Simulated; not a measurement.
# SiH₃Br (singlet): correlated methods under varied settings at distance Br1–H2 along a hydrogen transfer = 2.182 Å

What do other methods and options give for SiH₃Br (singlet) at this geometry, and how long do they take?

Program: an electronic-structure code, Gaussian basis. Level of theory: the settings change from run to run. These are calculated values, not measurements.

6 further runs of the same task are left out: 6 that didn't finish.

## (1) The geometry

The geometry derives from fragments relaxed apart (PBE0/def2-TZVP) and kept rigid, so it is no stationary point. A hydrogen atom is moved between rigid fragments. No spin-orbit coupling is included. The filled d shell of Br may be among the frozen orbitals whatever the setting's name suggests; the logs give the count.

5 atoms, charge 0, spin multiplicity 1.

Atoms are counted from 1 here; the program's logs count them from 0.

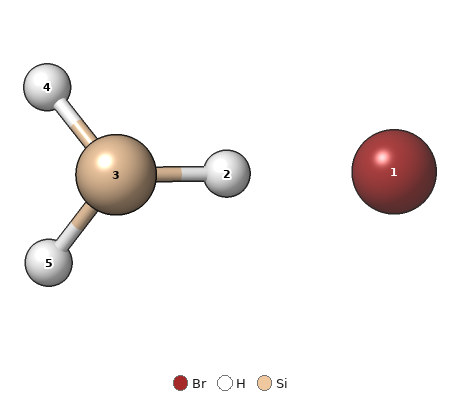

The structure; bromine red, hydrogen white, silicon light orange; atoms are numbered from 1 in the order of the file.

## (2) HF/cc-pVDZ

The input, in.yaml:

```yaml
crystal:
  periodic: [false, false, false]
  atoms:
    - {symbol: Br, position_ang: [-1.013037, 0.015876, 0.000000]}
    - {symbol: H, position_ang: [1.168963, 0.015876, 0.000000]}
    - {symbol: Si, position_ang: [2.608963, 0.015876, 0.000000]}
    - {symbol: H, position_ang: [3.221143, -0.858408, 1.090012]}
    - {symbol: H, position_ang: [3.221143, -0.858408, -1.090012]}
basis:
  gaussian: {orbitals: cc-pVDZ}
magnetization: {spin_polarized: false}
hamiltonian: {xc: hf}
accuracy: high
output: {orbitals: {seedname: orbitals}}
```

On the command line:

```bash
$ dft run in.yaml --threads 1 --pin off --events-out ev --progress --plain --max-ram 2393MiB
```

The log of the run:

```text
Functional definition: HF
  name "HF"
  cite "Fock, Z. Phys. 61, 126 (1930) doi:10.1007/BF01340294"
  parent pbe
  exchange = exact_x
  correlation = 0
1210 factors; integrals over basis functions are off by at most 4.6e-9 eV
mean field evaluation 1: about -77901.6051 eV, gradient 2.0e1 eV
mean field evaluation 2: about -77901.6113 eV, gradient 2.0e1 eV
mean field evaluation 4: about -77903.7683 eV, gradient 2.0e0 eV
mean field evaluation 8: about -77903.8119 eV, gradient 6.4e-3 eV
mean field evaluation 16: about -77903.8119 eV, gradient 2.1e-8 eV
mean field -77903.81188617 eV, -2862.9122817164 hartree, gradient 2.1e-8 eV, S^2 0.000000; 0 other end points of the search recorded, 0 dependent functions left out
reference -77903.81188617 eV, -2862.9122817164 hartree; 26, 26 occupied and 34, 34 virtual orbitals, 1210 factors
Total energy: -77903.81188617 eV, -2862.9122817164 hartree
```

Wall time 1.4 s (1 thread of AMD EPYC 7R43, shared host).

## (3) MP2 on UHF/cc-pVDZ

in.yaml: that of step 2 with these lines changed.

```diff
@@ -10,5 +10,4 @@
   gaussian: {orbitals: cc-pVDZ}
-magnetization: {spin_polarized: false}
-hamiltonian: {xc: hf}
-accuracy: high
-output: {orbitals: {seedname: orbitals}}
+magnetization: {spin_polarized: true, initial_magnetization: 0}
+correlation: {method: mp2, electrons: outside_noble_gas}
+output: {forces: true}
```

Same command.

The log of the run, shortened:

```text
Functional definition: HF
  name "HF"
  cite "Fock, Z. Phys. 61, 126 (1930) doi:10.1007/BF01340294"
  parent pbe
[...]
627 factors; integrals over basis functions are off by at most 1.3e-3 eV
[...]
mean field -77905.54060607 eV, -2862.9758110011 hartree, gradient 2.0e-6 eV, S^2 0.973500; 15 other end points of the search recorded, 0 dependent functions left out
19 core orbitals not correlated: weight in the atoms' cores, before any rotation towards them, 1.000 or more for the frozen orbitals, at most 0.000 for the correlated occupied ones
reference -77905.54060607 eV, -2862.9758110011 hartree; 7, 7 occupied and 34, 34 virtual orbitals, 627 factors
second order -5.27795295 eV of doubles, -0.00000000 eV of singles
[...]
Total energy: -77910.81855902 eV, -2863.1697721945 hartree
Atom 0 at    -1.013037     0.015876     0.000000 Å, force    -0.129790    -0.063306     0.000000 eV/Å
Atom 1 at     1.168963     0.015876     0.000000 Å, force    -1.286504     0.189247    -0.000000 eV/Å
Atom 2 at     2.608963     0.015876     0.000000 Å, force     2.429963    -1.644211    -0.000000 eV/Å
Atom 3 at     3.221143    -0.858408     1.090012 Å, force    -0.506834     0.759135     0.226476 eV/Å
Atom 4 at     3.221143    -0.858408    -1.090012 Å, force    -0.506834     0.759135    -0.226476 eV/Å
Dipole moment:     0.200409     0.109077    -0.000000 e Å
```

It took 6.5 s on 1 thread of AMD EPYC 7R43, shared host.

From the report: ⟨S²⟩ of the determinant 0.973 (pure singlet: 0.00). The determinant is far from a pure spin state, so its energy mixes those of several spin states (harmless only where they are near-degenerate, as at dissociation).

## (4) CCSD(T)/def2-mTZVP

in.yaml: that of step 3 with these lines changed.

```diff
@@ -9,5 +9,6 @@
 basis:
-  gaussian: {orbitals: cc-pVDZ}
-magnetization: {spin_polarized: true, initial_magnetization: 0}
-correlation: {method: mp2, electrons: outside_noble_gas}
-output: {forces: true}
+  gaussian: {orbitals: def2-mTZVP}
+magnetization: {spin_polarized: false}
+hamiltonian: {xc: {name: B3LYP}, pseudopotentials: {relativity: none}}
+correlation: {method: ccsd_t, electrons: outside_noble_gas}
+accuracy: high
```

Launched as before.

The log of the run, shortened:

```text
Functional definition: B3LYP
  name "B3LYP"
  cite "Stephens, Devlin, Chabalowski & Frisch, J. Phys. Chem. 98, 11623 (1994) doi:10.1021/j100096a001"
  cite "Becke, Phys. Rev. A 38, 3098 (1988) doi:10.1103/PhysRevA.38.3098"
  cite "Lee, Yang & Parr, Phys. Rev. B 37, 785 (1988) doi:10.1103/PhysRevB.37.785"
  cite "Vosko, Wilk & Nusair, Can. J. Phys. 58, 1200 (1980) doi:10.1139/p80-159"
[...]
1117 factors; integrals over basis functions are off by at most 1.9e-8 eV
[...]
mean field -77971.18437497 eV, -2865.3881750131 hartree, gradient 5.9e-8 eV, S^2 0.000000; 2 other end points of the search recorded, 0 dependent functions left out; unrestricted orbitals would lower it
unrestricted determinant -77906.22480048 eV, -2863.0009546818 hartree, S^2 0.9732
19 core orbitals not correlated: weight in the atoms' cores, before any rotation towards them, 1.000 or more for the frozen orbitals, at most 0.000 for the correlated occupied ones
reference -77903.87121008 eV, -2862.9144618299 hartree; 7, 7 occupied and 41, 41 virtual orbitals, 1117 factors
second order -6.88000729 eV of doubles, -0.37139063 eV of singles
cycle   1  -7.21799350 eV  change   -6.7e-1 eV  update   1.1e-1
[...]
cycle  29  -7.76975467 eV  change   1.7e-10 eV  update  8.5e-10
perturbative correction -0.49081916 eV, -0.0180372716 hartree
WARN: these amplitudes may be one of several solutions (largest doubles amplitude 0.35, level shift 2.20 eV)
Total energy: -77912.13178391 eV, -2863.2180323191 hartree
```

It took 8.5 s on 1 thread of AMD EPYC 7R43, shared host.

From the report: correlation -8.2606 eV; T1 0.021; largest double amplitude 0.35. The orbitals are Kohn-Sham ones, so correlation energy and T1 don't compare with those on Hartree-Fock orbitals. The report flags that the cluster equations may have other roots.

## (5) BCCD(T) on UHF/cc-pVDZ

in.yaml: that of step 4 with these lines changed.

```diff
@@ -9,6 +9,5 @@
 basis:
-  gaussian: {orbitals: def2-mTZVP}
-magnetization: {spin_polarized: false}
-hamiltonian: {xc: {name: B3LYP}, pseudopotentials: {relativity: none}}
-correlation: {method: ccsd_t, electrons: outside_noble_gas}
-accuracy: high
+  gaussian: {orbitals: cc-pVDZ}
+magnetization: {spin_polarized: true, initial_magnetization: 0}
+correlation: {method: bccd_t, electrons: outside_noble_gas, diis_vectors: 1}
+output: {forces: true}
```

The command is unchanged.

The log of the run, shortened:

```text
Functional definition: HF
  name "HF"
  cite "Fock, Z. Phys. 61, 126 (1930) doi:10.1007/BF01340294"
  parent pbe
[...]
627 factors; integrals over basis functions are off by at most 1.3e-3 eV
[...]
mean field -77905.54060607 eV, -2862.9758110011 hartree, gradient 2.0e-6 eV, S^2 0.973500; 17 other end points of the search recorded, 0 dependent functions left out
determinant -77905.54060607 eV, -2862.9758110011 hartree, with singles and doubles -77911.93275926 eV, -2863.2107182980 hartree
determinant -77905.09801666 eV, -2862.9595461402 hartree, with singles and doubles -77911.45349024 eV, -2863.1931054865 hartree
determinant -77905.09242906 eV, -2862.9593407997 hartree, with singles and doubles -77911.44431740 eV, -2863.1927683907 hartree
determinant -77902.82127878 eV, -2862.8758775663 hartree, with singles and doubles -77910.28009708 eV, -2863.1499840831 hartree
[...]
reference -77905.54060607 eV, -2862.9758110011 hartree; 7, 7 occupied and 34, 34 virtual orbitals, 627 factors
second order -5.27795295 eV of doubles, -0.00000000 eV of singles
cycle   1  -6.39267985 eV  change    5.1e-3 eV  update   7.2e-3
[...]
cycle   6  -6.39052431 eV  change  -6.6e-10 eV  update   2.2e-7
perturbative correction -0.11900979 eV, -0.0043735291 hartree
[...]
Total energy: -77912.05014017 eV, -2863.2150319671 hartree
Atom 0 at    -1.013037     0.015876     0.000000 Å, force    -0.018622    -0.093788     0.000000 eV/Å
Atom 1 at     1.168963     0.015876     0.000000 Å, force    -1.520265     0.290639    -0.000000 eV/Å
Atom 2 at     2.608963     0.015876     0.000000 Å, force     2.377890    -1.523822    -0.000000 eV/Å
Atom 3 at     3.221143    -0.858408     1.090012 Å, force    -0.419501     0.663486     0.278545 eV/Å
Atom 4 at     3.221143    -0.858408    -1.090012 Å, force    -0.419501     0.663486    -0.278545 eV/Å
Dipole moment:     0.258743     0.105774    -0.000000 e Å
```

Wall time 32 s (1 thread of AMD EPYC 7R43, shared host); peak memory 0.3 GiB.

From the report: ⟨S²⟩ of the determinant 0.973 (pure singlet: 0.00); correlation -6.5095 eV; largest double amplitude 0.05. The determinant is far from a pure spin state, so its energy mixes those of several spin states (harmless only where they are near-degenerate, as at dissociation).

## (6) All runs side by side

 † marks a result that the program doubts.

| level | correlated | functions | energy (eV) | time |
| --- | --- | --- | --- | --- |
| HF/cc-pVDZ |  | 60 | -77903.8119 | 1.4 s |
| MP2 on UHF/cc-pVDZ | outside noble gas | 60 | -77910.8186 | 6.5 s |
| CCSD(T)/def2-mTZVP (on B3LYP orbitals) † | outside noble gas | 67 | -77912.1318 | 8.5 s |
| BCCD(T) on UHF/cc-pVDZ | outside noble gas | 60 | -77912.0501 | 32 s |

## (7) Results

| quantity | value |
| --- | --- |
| runs | 4 |
| quickest | HF/cc-pVDZ, 1.4 s |
| slowest | BCCD(T) on UHF/cc-pVDZ, 32 s |

What this shows: Total energies in different bases, with other cores or another treatment of relativity can't be set against each other. BCCD(T) on UHF/cc-pVDZ took 23 times as long as HF/cc-pVDZ; the jobs differ in more than the method.
